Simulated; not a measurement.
# Mode Grüneisen parameters of LiBr

LiBr in the cubic space group Fm3̄m, with a = 5.310 Å. Phonons computed with LDA by density-functional perturbation theory on 4 × 4 × 4 wavevectors (a plane-wave cutoff of 420 eV and 8 × 8 × 8 k-points).

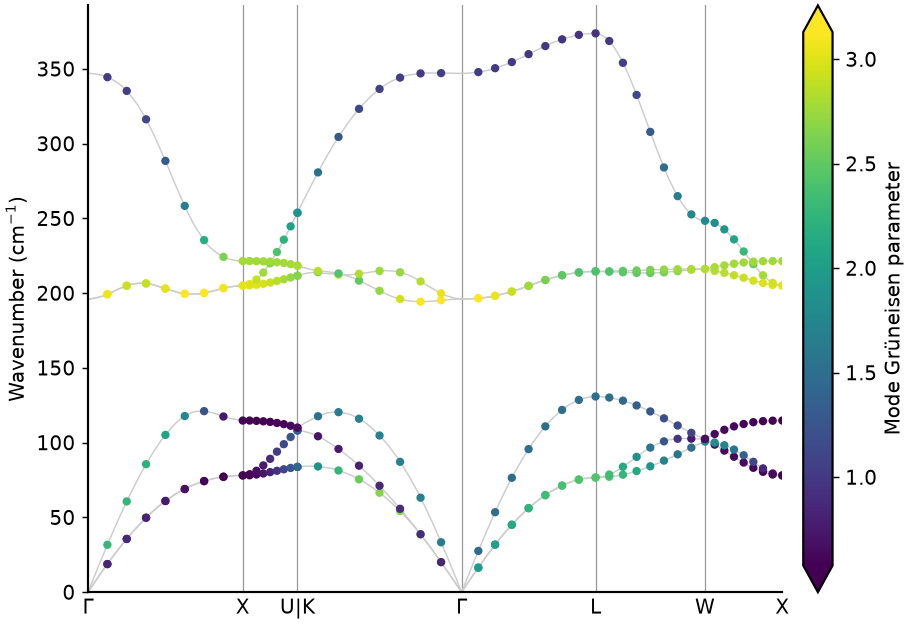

The Grüneisen parameter of a mode, −d ln ω / d ln V, tells how its frequency responds to a change of volume; here it comes from phonons at 98.5 and 101.5 % of the volume. Apart from Γ itself it runs on this path from 0.55 (at X, 115 cm⁻¹) to 3.17 (between X and Γ, about 25 % of the way from X, 200 cm⁻¹). All the modes shown soften when the crystal expands.

The run (DFPT phonons, LDA, LiBr, 2 atoms, k-mesh 8×8×8, cutoff 420 eV, q-mesh 4×4×4) took 67 s on 4 threads of Arm Neoverse N1, shared host.
